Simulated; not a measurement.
# The band structure of NaBi

A slab with the composition NaBi, 12.2 Å thick, a = 3.405 Å in the plane. The plot shows bands taken from a PBEsol calculation with spin–orbit coupling by the program (a plane-wave cutoff of 420 eV and 12 × 12 × 1 k-points). Zero is the Fermi level.

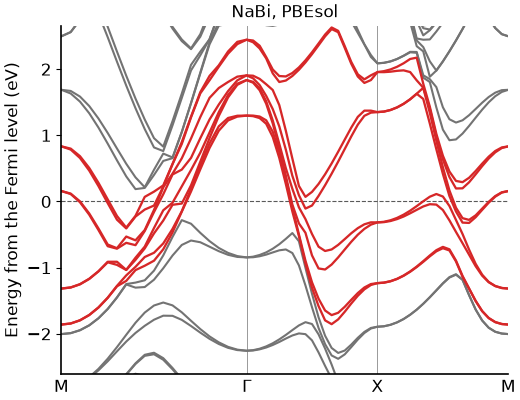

There is no gap: eight bands pass through the Fermi level on the path. The lowest of them runs from −1.86 eV at M to 1.30 eV at Γ. Another, higher up, runs from −1.32 eV at M to 1.83 eV at Γ.

Measured cost: 4.1 min on 4 threads of Arm Neoverse V2, shared host (SCF and bands, PBEsol, spin-orbit, NaBi, 6 atoms, k-mesh 12×12×1, cutoff 420 eV).
